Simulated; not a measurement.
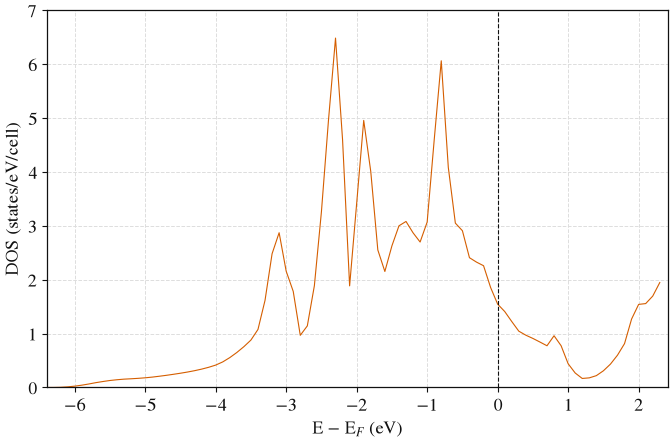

Density of states. Energies are counted from the Fermi level.

System: ScRu, space group P-1, 2 atoms in the cell, cell strained at random at fixed volume.

```xyz
2
Lattice="3.1173 -0.0065 -0.0510 -0.0065 3.2467 0.0527 -0.0510 0.0527 3.2485" Properties=species:S:1:pos:R:3 pbc="T T T"
Ru    0.0000    0.0000    0.0000
Sc    1.5299    1.6464    1.6251
```

PBE, Ru d U = 1 eV, Sc d U = 7 eV, all-electron LAPW, relativistic spinors, non-collinear spin, ferromagnetic start whose moments vanish, spin-orbit coupling, 6×6×6 k mesh in the self-consistent step, Gaussian smearing of 0.01 eV.

> Metal or insulator, and how many states lie at the Fermi level?

It is a metal. The density of states is about 1.6 per eV and cell at the Fermi level (mean within 0.1 eV) and changes fast nearby: within 0.3 eV it runs from 1 to 2.3 per eV and cell.

The density of states comes from the program's own step for it, whose mesh and broadening can differ from those of the self-consistent step. U is the effective U less J, on atomic orbitals that reach past the spheres. The cell is at 17 GPa in this functional. The k mesh is thin for a density of states, so fine features aren't converged.

Time and hardware: the run behind this (2 atoms in its input) took 10 min of wall time on one thread of Intel Xeon Platinum 8259CL (Skylake/Cascade Lake), with a peak memory of 1.1 GiB. The command was `dft run input.yaml --threads 1 --pin off --max-ram 2560MiB --backend cpu --events-out ev --progress --plain --runs-dir out`. The host was shared with other jobs. The program was a development build.
